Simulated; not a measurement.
**O2+ (quartet): PBE, BLYP, r2SCAN, B97M-V, PBE0, B3LYP, wB97M-V, B2PLYP over vertical gaps between states, def2-QZVPP**

How well do these functionals follow the top wave-function level for O2+ (quartet) over vertical gaps between states?

The runs use an electronic-structure code, Gaussian basis; def2-QZVPP, all electrons in the functionals, frozen cores in the correlation of double hybrids and RPA.

To be run: PBE, BLYP, r2SCAN, B97M-V, PBE0, B3LYP, wB97M-V, B2PLYP, at charge 1, quartet; charge 1, doublet; charge 1, sextet.

**1. The geometry**

The geometry is a PBE0/def2-TZVP stationary point (not a proven minimum).

2 atoms, charge 1, spin multiplicity 4.

Atoms are counted from 1 here; the program's logs count them from 0.

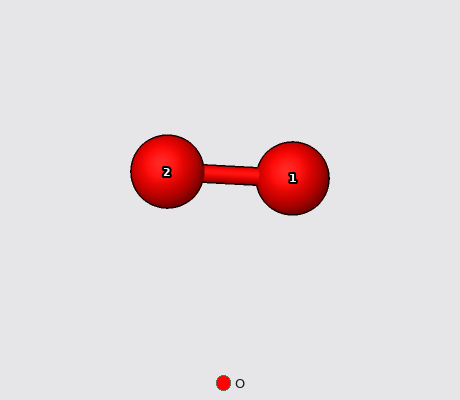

The structure; oxygen red; atoms are numbered from 1 in the order of the file.

No dispersion term is added; B97M-V, wB97M-V hold VV10 nonlocal correlation. B3LYP takes the VWN-RPA correlation.

The geometry shown and the zero of energy belong to the point charge 1, quartet. The yardstick, UCCSD(T), and other wave-function levels (R restricted, U unrestricted, valence and pair active spaces) come from earlier runs.

**2. PBE, charge 1, quartet**

The input, in.yaml:

```yaml
crystal:
  periodic: [false, false, false]
  atoms:
    - {symbol: O, position_ang: [0.000000, 0.000000, 0.000000]}
    - {symbol: O, position_ang: [0.000000, 0.000000, 1.345600]}
basis:
  gaussian: {orbitals: "def2-QZVPP.json"}
total_charge: 1
magnetization: {spin_polarized: true, initial_magnetization: 3}
hamiltonian: {xc: {name: PBE}}
output: {orbitals: {seedname: orbitals}}
```

Command:

```
dft run in.yaml --threads 1 --pin off --events-out ev --progress --plain --max-ram 2393MiB
```

Output:

```text
Functional definition: PBE
  name "PBE"
  cite "Perdew, Burke & Ernzerhof, Phys. Rev. Lett. 77, 3865 (1996) doi:10.1103/PhysRevLett.77.3865"
  parent pbe
  parameter kappa = 0.804
  parameter beta = 0.06672455060314922
  exchange = pbe_x(kappa = kappa, mu = beta*pi^2/3)
  correlation = pbe_c(beta = beta)
356 factors; their error is unknown
mean field evaluation 1: about -4070.5943 eV, gradient 2.6e1 eV
mean field evaluation 2: about -4071.4713 eV, gradient 1.9e1 eV
mean field evaluation 4: about -4072.4813 eV, gradient 4.3e-1 eV
mean field evaluation 8: about -4072.4767 eV, gradient 6.3e-4 eV
mean field evaluation 16: about -4072.4805 eV, gradient 1.2e-1 eV
mean field -4072.47665080 eV, -149.6607564930 hartree, gradient 1.1e-5 eV, S^2 3.756082; 1 other end points of the search recorded, 0 dependent functions left out
reference -4072.47666998 eV, -149.6607571978 hartree; 9, 6 occupied and 105, 108 virtual orbitals, 356 factors
Total energy: -4072.47666998 eV, -149.6607571978 hartree
```

Wall time 2.4 s (1 thread of Arm Neoverse N1, shared host).

From the report: ⟨S²⟩ of the determinant 3.756 (pure quartet: 3.75).

**3. PBE, charge 1, doublet**

Changes to in.yaml since step 2:

```diff
@@ -8,3 +8,3 @@
 total_charge: 1
-magnetization: {spin_polarized: true, initial_magnetization: 3}
+magnetization: {spin_polarized: true, initial_magnetization: 1}
 hamiltonian: {xc: {name: PBE}}
```

Launched as before.

Output:

```text
Functional definition: PBE
  name "PBE"
  cite "Perdew, Burke & Ernzerhof, Phys. Rev. Lett. 77, 3865 (1996) doi:10.1103/PhysRevLett.77.3865"
  parent pbe
  parameter kappa = 0.804
  parameter beta = 0.06672455060314922
  exchange = pbe_x(kappa = kappa, mu = beta*pi^2/3)
  correlation = pbe_c(beta = beta)
356 factors; their error is unknown
mean field evaluation 1: about -4073.2680 eV, gradient 2.4e1 eV
mean field evaluation 2: about -4073.9516 eV, gradient 1.8e1 eV
mean field evaluation 4: about -4074.8951 eV, gradient 2.6e-1 eV
mean field evaluation 8: about -4074.8913 eV, gradient 2.1e-2 eV
mean field evaluation 16: about -4074.7731 eV, gradient 7.3e0 eV
mean field -4074.89133938 eV, -149.7494946616 hartree, gradient 4.8e-6 eV, S^2 0.751655; 3 other end points of the search recorded, 0 dependent functions left out
reference -4074.89135790 eV, -149.7494953422 hartree; 8, 7 occupied and 106, 107 virtual orbitals, 356 factors
Total energy: -4074.89135790 eV, -149.7494953422 hartree
```

It took 2.9 s on 1 thread of Arm Neoverse N1, shared host.

From the report: ⟨S²⟩ of the determinant 0.752 (pure doublet: 0.75).

From charge 1, quartet: -2.415 eV.

**4. PBE, charge 1, sextet**

Changes to in.yaml since step 3:

```diff
@@ -8,3 +8,3 @@
 total_charge: 1
-magnetization: {spin_polarized: true, initial_magnetization: 1}
+magnetization: {spin_polarized: true, initial_magnetization: 5}
 hamiltonian: {xc: {name: PBE}}
```

Same command.

Output:

```text
Functional definition: PBE
  name "PBE"
  cite "Perdew, Burke & Ernzerhof, Phys. Rev. Lett. 77, 3865 (1996) doi:10.1103/PhysRevLett.77.3865"
  parent pbe
  parameter kappa = 0.804
  parameter beta = 0.06672455060314922
  exchange = pbe_x(kappa = kappa, mu = beta*pi^2/3)
  correlation = pbe_c(beta = beta)
356 factors; their error is unknown
mean field evaluation 1: about -4061.2852 eV, gradient 3.1e1 eV
mean field evaluation 2: about -4062.1090 eV, gradient 2.4e1 eV
mean field evaluation 4: about -4063.9556 eV, gradient 3.4e-1 eV
mean field evaluation 8: about -4063.9528 eV, gradient 2.2e-4 eV
mean field evaluation 16: about -4062.8076 eV, gradient 6.5e-4 eV
mean field -4063.95281617 eV, -149.3475113482 hartree, gradient 6.8e-6 eV, S^2 8.752974; 4 other end points of the search recorded, 0 dependent functions left out
reference -4063.95283942 eV, -149.3475122026 hartree; 10, 5 occupied and 104, 109 virtual orbitals, 356 factors
Total energy: -4063.95283942 eV, -149.3475122026 hartree
```

Wall time 3.7 s (1 thread of Arm Neoverse N1, shared host).

From the report: ⟨S²⟩ of the determinant 8.753 (pure sextet: 8.75).

From charge 1, quartet: +8.524 eV.

**5. BLYP, charge 1, quartet**

Changes to in.yaml since step 4:

```diff
@@ -8,4 +8,3 @@
 total_charge: 1
-magnetization: {spin_polarized: true, initial_magnetization: 5}
-hamiltonian: {xc: {name: PBE}}
-output: {orbitals: {seedname: orbitals}}
+magnetization: {spin_polarized: true, initial_magnetization: 3}
+hamiltonian: {xc: {name: BLYP}}
```

Same command.

Output:

```text
Functional definition: BLYP
  name "BLYP"
  cite "Becke, Phys. Rev. A 38, 3098 (1988) doi:10.1103/PhysRevA.38.3098"
  cite "Lee, Yang & Parr, Phys. Rev. B 37, 785 (1988) doi:10.1103/PhysRevB.37.785"
  parameter beta = 0.0042
  parameter a = 0.04918
  parameter b = 0.132
  parameter c = 0.2533
  parameter d = 0.349
  exchange = b88_x(beta = beta)
  correlation = lyp_c(a = a, b = b, c = c, d = d)
356 factors; their error is unknown
mean field evaluation 1: about -4074.2298 eV, gradient 2.8e1 eV
mean field evaluation 2: about -4075.0733 eV, gradient 2.1e1 eV
mean field evaluation 4: about -4076.3591 eV, gradient 4.5e-1 eV
mean field evaluation 8: about -4076.3544 eV, gradient 9.9e-4 eV
mean field evaluation 16: about -4076.3581 eV, gradient 1.0e-1 eV
mean field -4076.35435334 eV, -149.8032594329 hartree, gradient 1.1e-5 eV, S^2 3.756078; 1 other end points of the search recorded, 0 dependent functions left out
reference -4076.35452486 eV, -149.8032657364 hartree; 9, 6 occupied and 105, 108 virtual orbitals, 356 factors
Total energy: -4076.35452486 eV, -149.8032657364 hartree
```

Wall time 2.3 s (1 thread of Arm Neoverse N1, shared host).

From the report: ⟨S²⟩ of the determinant 3.756 (pure quartet: 3.75).

**6. BLYP, charge 1, doublet**

Changes to in.yaml since step 5:

```diff
@@ -8,3 +8,3 @@
 total_charge: 1
-magnetization: {spin_polarized: true, initial_magnetization: 3}
+magnetization: {spin_polarized: true, initial_magnetization: 1}
 hamiltonian: {xc: {name: BLYP}}
```

Launched as before.

Output:

```text
Functional definition: BLYP
  name "BLYP"
  cite "Becke, Phys. Rev. A 38, 3098 (1988) doi:10.1103/PhysRevA.38.3098"
  cite "Lee, Yang & Parr, Phys. Rev. B 37, 785 (1988) doi:10.1103/PhysRevB.37.785"
  parameter beta = 0.0042
  parameter a = 0.04918
  parameter b = 0.132
  parameter c = 0.2533
  parameter d = 0.349
  exchange = b88_x(beta = beta)
  correlation = lyp_c(a = a, b = b, c = c, d = d)
356 factors; their error is unknown
mean field evaluation 1: about -4076.9355 eV, gradient 2.6e1 eV
mean field evaluation 2: about -4077.5857 eV, gradient 2.0e1 eV
mean field evaluation 4: about -4078.7989 eV, gradient 2.9e-1 eV
mean field evaluation 8: about -4078.7952 eV, gradient 8.7e-2 eV
mean field evaluation 16: about -4078.7983 eV, gradient 9.2e-2 eV
mean field -4078.79517983 eV, -149.8929581519 hartree, gradient 1.1e-5 eV, S^2 0.751825; 3 other end points of the search recorded, 0 dependent functions left out
reference -4078.79535112 eV, -149.8929644468 hartree; 8, 7 occupied and 106, 107 virtual orbitals, 356 factors
Total energy: -4078.79535112 eV, -149.8929644468 hartree
```

Run time: 2.8 s. Hardware: 1 thread of Arm Neoverse N1, shared host.

From the report: ⟨S²⟩ of the determinant 0.752 (pure doublet: 0.75).

From charge 1, quartet: -2.441 eV.

**7. BLYP, charge 1, sextet**

Changes to in.yaml since step 6:

```diff
@@ -8,3 +8,3 @@
 total_charge: 1
-magnetization: {spin_polarized: true, initial_magnetization: 1}
+magnetization: {spin_polarized: true, initial_magnetization: 5}
 hamiltonian: {xc: {name: BLYP}}
```

Launched as before.

Output:

```text
Functional definition: BLYP
  name "BLYP"
  cite "Becke, Phys. Rev. A 38, 3098 (1988) doi:10.1103/PhysRevA.38.3098"
  cite "Lee, Yang & Parr, Phys. Rev. B 37, 785 (1988) doi:10.1103/PhysRevB.37.785"
  parameter beta = 0.0042
  parameter a = 0.04918
  parameter b = 0.132
  parameter c = 0.2533
  parameter d = 0.349
  exchange = b88_x(beta = beta)
  correlation = lyp_c(a = a, b = b, c = c, d = d)
356 factors; their error is unknown
mean field evaluation 1: about -4064.7961 eV, gradient 3.3e1 eV
mean field evaluation 2: about -4065.4601 eV, gradient 2.7e1 eV
mean field evaluation 4: about -4067.7570 eV, gradient 3.4e-1 eV
mean field evaluation 8: about -4067.7545 eV, gradient 2.2e-4 eV
mean field evaluation 16: about -4066.6703 eV, gradient 5.6e-4 eV
mean field evaluation 32: about -4067.0547 eV, gradient 8.9e0 eV
mean field -4067.75447343 eV, -149.4872196755 hartree, gradient 5.5e-6 eV, S^2 8.753357; 4 other end points of the search recorded, 0 dependent functions left out
reference -4067.75465763 eV, -149.4872264449 hartree; 10, 5 occupied and 104, 109 virtual orbitals, 356 factors
Total energy: -4067.75465763 eV, -149.4872264449 hartree
```

It took 3.9 s on 1 thread of Arm Neoverse N1, shared host.

From the report: ⟨S²⟩ of the determinant 8.753 (pure sextet: 8.75).

From charge 1, quartet: +8.600 eV.

**8. r2SCAN, charge 1, quartet**

Changes to in.yaml since step 7:

```diff
@@ -8,3 +8,3 @@
 total_charge: 1
-magnetization: {spin_polarized: true, initial_magnetization: 5}
-hamiltonian: {xc: {name: BLYP}}
+magnetization: {spin_polarized: true, initial_magnetization: 3}
+hamiltonian: {xc: {name: r2SCAN}}
```

The command is unchanged.

Output:

```text
Functional definition: r2SCAN
  name "r2SCAN"
  cite "Furness, Kaplan, Ning, Perdew & Sun, J. Phys. Chem. Lett. 11, 8208 (2020) doi:10.1021/acs.jpclett.0c02405"
  cite "Furness, Kaplan, Ning, Perdew & Sun, J. Phys. Chem. Lett. 11, 9248 (2020) doi:10.1021/acs.jpclett.0c03077"
  parent r2scan
  parameter k0 = 0.174
  parameter k1 = 0.065
  parameter a1 = 4.9479
  exchange = r2scan_x(k0 = k0, k1 = k1, a1 = a1)
  correlation = r2scan_c
356 factors; their error is unknown
mean field evaluation 1: about -4073.3422 eV, gradient 2.4e1 eV
mean field evaluation 2: about -4074.3232 eV, gradient 1.3e1 eV
mean field evaluation 4: about -4074.7694 eV, gradient 3.6e-1 eV
mean field evaluation 8: about -4074.7688 eV, gradient 1.2e-3 eV
mean field evaluation 16: about -4074.7753 eV, gradient 1.9e-1 eV
mean field evaluation 32: about -4074.5278 eV, gradient 1.0e1 eV
mean field -4074.76881663 eV, -149.7449920336 hartree, gradient 1.6e-5 eV, S^2 3.763220; 2 other end points of the search recorded, 0 dependent functions left out
reference -4074.76882248 eV, -149.7449922487 hartree; 9, 6 occupied and 105, 108 virtual orbitals, 356 factors
Total energy: -4074.76882248 eV, -149.7449922487 hartree
```

Run time: 6.5 s. Hardware: 1 thread of Arm Neoverse N1, shared host.

From the report: ⟨S²⟩ of the determinant 3.763 (pure quartet: 3.75).

**9. r2SCAN, charge 1, doublet**

Changes to in.yaml since step 8:

```diff
@@ -8,3 +8,3 @@
 total_charge: 1
-magnetization: {spin_polarized: true, initial_magnetization: 3}
+magnetization: {spin_polarized: true, initial_magnetization: 1}
 hamiltonian: {xc: {name: r2SCAN}}
```

Launched as before.

Output:

```text
Functional definition: r2SCAN
  name "r2SCAN"
  cite "Furness, Kaplan, Ning, Perdew & Sun, J. Phys. Chem. Lett. 11, 8208 (2020) doi:10.1021/acs.jpclett.0c02405"
  cite "Furness, Kaplan, Ning, Perdew & Sun, J. Phys. Chem. Lett. 11, 9248 (2020) doi:10.1021/acs.jpclett.0c03077"
  parent r2scan
  parameter k0 = 0.174
  parameter k1 = 0.065
  parameter a1 = 4.9479
  exchange = r2scan_x(k0 = k0, k1 = k1, a1 = a1)
  correlation = r2scan_c
356 factors; their error is unknown
mean field evaluation 1: about -4075.2053 eV, gradient 2.1e1 eV
mean field evaluation 2: about -4075.9479 eV, gradient 1.3e1 eV
mean field evaluation 4: about -4076.3752 eV, gradient 2.4e-1 eV
mean field evaluation 8: about -4076.3729 eV, gradient 1.1e-1 eV
mean field evaluation 16: about -4076.4358 eV, gradient 1.2e0 eV
mean field evaluation 32: about -4076.3729 eV, gradient 2.2e-1 eV
mean field -4076.46359775 eV, -149.8072740910 hartree, gradient 1.9e-5 eV, S^2 1.077390; 3 other end points of the search recorded, 0 dependent functions left out
reference -4076.46360346 eV, -149.8072743009 hartree; 8, 7 occupied and 106, 107 virtual orbitals, 356 factors
Total energy: -4076.46360346 eV, -149.8072743009 hartree
```

Run time: 10 s. Hardware: 1 thread of Arm Neoverse N1, shared host.

From the report: ⟨S²⟩ of the determinant 1.077 (pure doublet: 0.75).

From charge 1, quartet: -1.695 eV.

**10. r2SCAN, charge 1, sextet**

Changes to in.yaml since step 9:

```diff
@@ -8,3 +8,3 @@
 total_charge: 1
-magnetization: {spin_polarized: true, initial_magnetization: 1}
+magnetization: {spin_polarized: true, initial_magnetization: 5}
 hamiltonian: {xc: {name: r2SCAN}}
```

Launched as before.

Output:

```text
Functional definition: r2SCAN
  name "r2SCAN"
  cite "Furness, Kaplan, Ning, Perdew & Sun, J. Phys. Chem. Lett. 11, 8208 (2020) doi:10.1021/acs.jpclett.0c02405"
  cite "Furness, Kaplan, Ning, Perdew & Sun, J. Phys. Chem. Lett. 11, 9248 (2020) doi:10.1021/acs.jpclett.0c03077"
  parent r2scan
  parameter k0 = 0.174
  parameter k1 = 0.065
  parameter a1 = 4.9479
  exchange = r2scan_x(k0 = k0, k1 = k1, a1 = a1)
  correlation = r2scan_c
356 factors; their error is unknown
mean field evaluation 1: about -4064.7942 eV, gradient 2.8e1 eV
mean field evaluation 2: about -4066.0604 eV, gradient 1.7e1 eV
mean field evaluation 4: about -4066.8337 eV, gradient 3.0e-1 eV
mean field evaluation 8: about -4066.8312 eV, gradient 2.1e-3 eV
mean field evaluation 16: about -4065.8739 eV, gradient 1.1e1 eV
mean field -4066.83123823 eV, -149.4532914077 hartree, gradient 2.4e-5 eV, S^2 8.755860; 1 other end points of the search recorded, 0 dependent functions left out
reference -4066.83124528 eV, -149.4532916668 hartree; 10, 5 occupied and 104, 109 virtual orbitals, 356 factors
Total energy: -4066.83124528 eV, -149.4532916668 hartree
```

Run time: 4.2 s. Hardware: 1 thread of Arm Neoverse N1, shared host.

From the report: ⟨S²⟩ of the determinant 8.756 (pure sextet: 8.75).

From charge 1, quartet: +7.938 eV.

**11. B97M-V, charge 1, quartet**

Changes to in.yaml since step 10:

```diff
@@ -8,3 +8,3 @@
 total_charge: 1
-magnetization: {spin_polarized: true, initial_magnetization: 5}
-hamiltonian: {xc: {name: r2SCAN}}
+magnetization: {spin_polarized: true, initial_magnetization: 3}
+hamiltonian: {xc: {name: B97M-V}}
```

The command is unchanged.

Output, cut to the lines that bear on the results:

```text
Functional definition: B97M-V
  name "B97M-V"
  cite "Mardirossian & Head-Gordon, J. Chem. Phys. 142, 074111 (2015) doi:10.1063/1.4907719"
  cite "Becke, J. Chem. Phys. 107, 8554 (1997) doi:10.1063/1.475007"
  cite "Vydrov & Van Voorhis, J. Chem. Phys. 133, 244103 (2010) doi:10.1063/1.3521275"
  # Of w^i u^j: cxij and so on, Table III.
[...]
  gx(w, u) = cx00 + cx01*u + cx02*u^2 + (cx10 + cx11*u)*w
  gss(w, u) = css00 + css02*u^2 + css10*w + (css32*w^3 + css42*w^4)*u^2
  gos(w, u) = cos00 + cos01*u + cos03*u^3 + cos10*w + cos32*w^3*u^2
[...]
      + integral(e_c_pw_mod_opposite_spin*gos(b97_w_opposite, b97_u_opposite)) + vv10(b, c)
356 factors; their error is unknown
[...]
mean field -4075.17004354 eV, -149.7597368508 hartree, gradient 3.3e-5 eV, S^2 3.763241; 0 other end points of the search recorded, 0 dependent functions left out
reference -4075.17007103 eV, -149.7597378610 hartree; 9, 6 occupied and 105, 108 virtual orbitals, 356 factors
Total energy: -4075.17007103 eV, -149.7597378610 hartree
```

Run time: 6.5 s. Hardware: 1 thread of Arm Neoverse N1, shared host.

From the report: ⟨S²⟩ of the determinant 3.763 (pure quartet: 3.75).

**12. B97M-V, charge 1, doublet**

Changes to in.yaml since step 11:

```diff
@@ -8,3 +8,3 @@
 total_charge: 1
-magnetization: {spin_polarized: true, initial_magnetization: 3}
+magnetization: {spin_polarized: true, initial_magnetization: 1}
 hamiltonian: {xc: {name: B97M-V}}
```

Launched as before.

Output, cut to the lines that bear on the results:

```text
Functional definition: B97M-V
  name "B97M-V"
  cite "Mardirossian & Head-Gordon, J. Chem. Phys. 142, 074111 (2015) doi:10.1063/1.4907719"
  cite "Becke, J. Chem. Phys. 107, 8554 (1997) doi:10.1063/1.475007"
  cite "Vydrov & Van Voorhis, J. Chem. Phys. 133, 244103 (2010) doi:10.1063/1.3521275"
  # Of w^i u^j: cxij and so on, Table III.
[...]
  gx(w, u) = cx00 + cx01*u + cx02*u^2 + (cx10 + cx11*u)*w
  gss(w, u) = css00 + css02*u^2 + css10*w + (css32*w^3 + css42*w^4)*u^2
  gos(w, u) = cos00 + cos01*u + cos03*u^3 + cos10*w + cos32*w^3*u^2
[...]
      + integral(e_c_pw_mod_opposite_spin*gos(b97_w_opposite, b97_u_opposite)) + vv10(b, c)
356 factors; their error is unknown
[...]
mean field -4076.83399111 eV, -149.8208857959 hartree, gradient 5.1e-5 eV, S^2 1.061621; 3 other end points of the search recorded, 0 dependent functions left out
reference -4076.83401777 eV, -149.8208867755 hartree; 8, 7 occupied and 106, 107 virtual orbitals, 356 factors
Total energy: -4076.83401777 eV, -149.8208867755 hartree
```

It took 14 s on 1 thread of Arm Neoverse N1, shared host.

From the report: ⟨S²⟩ of the determinant 1.062 (pure doublet: 0.75).

From charge 1, quartet: -1.664 eV.

**13. B97M-V, charge 1, sextet**

Changes to in.yaml since step 12:

```diff
@@ -8,3 +8,3 @@
 total_charge: 1
-magnetization: {spin_polarized: true, initial_magnetization: 1}
+magnetization: {spin_polarized: true, initial_magnetization: 5}
 hamiltonian: {xc: {name: B97M-V}}
```

The command is unchanged.

Output, cut to the lines that bear on the results:

```text
Functional definition: B97M-V
  name "B97M-V"
  cite "Mardirossian & Head-Gordon, J. Chem. Phys. 142, 074111 (2015) doi:10.1063/1.4907719"
  cite "Becke, J. Chem. Phys. 107, 8554 (1997) doi:10.1063/1.475007"
  cite "Vydrov & Van Voorhis, J. Chem. Phys. 133, 244103 (2010) doi:10.1063/1.3521275"
  # Of w^i u^j: cxij and so on, Table III.
[...]
  gx(w, u) = cx00 + cx01*u + cx02*u^2 + (cx10 + cx11*u)*w
  gss(w, u) = css00 + css02*u^2 + css10*w + (css32*w^3 + css42*w^4)*u^2
  gos(w, u) = cos00 + cos01*u + cos03*u^3 + cos10*w + cos32*w^3*u^2
[...]
      + integral(e_c_pw_mod_opposite_spin*gos(b97_w_opposite, b97_u_opposite)) + vv10(b, c)
356 factors; their error is unknown
[...]
mean field -4067.37288550 eV, -149.4731965777 hartree, gradient 1.2e-5 eV, S^2 8.757634; 1 other end points of the search recorded, 0 dependent functions left out
reference -4067.37291844 eV, -149.4731977884 hartree; 10, 5 occupied and 104, 109 virtual orbitals, 356 factors
Total energy: -4067.37291844 eV, -149.4731977884 hartree
```

Run time: 7 s. Hardware: 1 thread of Arm Neoverse N1, shared host.

From the report: ⟨S²⟩ of the determinant 8.758 (pure sextet: 8.75).

From charge 1, quartet: +7.797 eV.

**14. PBE0, charge 1, quartet**

Changes to in.yaml since step 13:

```diff
@@ -8,3 +8,4 @@
 total_charge: 1
-magnetization: {spin_polarized: true, initial_magnetization: 5}
-hamiltonian: {xc: {name: B97M-V}}
+magnetization: {spin_polarized: true, initial_magnetization: 3}
+hamiltonian: {xc: {name: PBE0}}
+output: {orbitals: {seedname: orbitals}}
```

Same command.

Output:

```text
Functional definition: PBE0
  name "PBE0"
  cite "Adamo & Barone, J. Chem. Phys. 110, 6158 (1999) doi:10.1063/1.478522"
  cite "Perdew, Burke & Ernzerhof, Phys. Rev. Lett. 77, 3865 (1996) doi:10.1103/PhysRevLett.77.3865"
  parent pbe
  parameter a = 0.25
  parameter kappa = 0.804
  parameter beta = 0.06672455060314922
  exchange = (1 - a)*pbe_x(kappa = kappa, mu = beta*pi^2/3) + a*exact_x
  correlation = pbe_c(beta = beta)
356 factors; their error is unknown
mean field evaluation 1: about -4071.2017 eV, gradient 2.0e1 eV
mean field evaluation 2: about -4071.9737 eV, gradient 9.8e0 eV
mean field evaluation 4: about -4072.2275 eV, gradient 2.4e-1 eV
mean field evaluation 8: about -4072.2295 eV, gradient 6.1e-4 eV
mean field -4072.22950789 eV, -149.6516741588 hartree, gradient 1.7e-5 eV, S^2 3.760619; 0 other end points of the search recorded, 0 dependent functions left out
reference -4072.22952168 eV, -149.6516746655 hartree; 9, 6 occupied and 105, 108 virtual orbitals, 356 factors
Total energy: -4072.22952168 eV, -149.6516746655 hartree
```

Wall time 1.9 s (1 thread of Arm Neoverse N1, shared host).

From the report: ⟨S²⟩ of the determinant 3.761 (pure quartet: 3.75).

(Continued in part 2 of 2.)
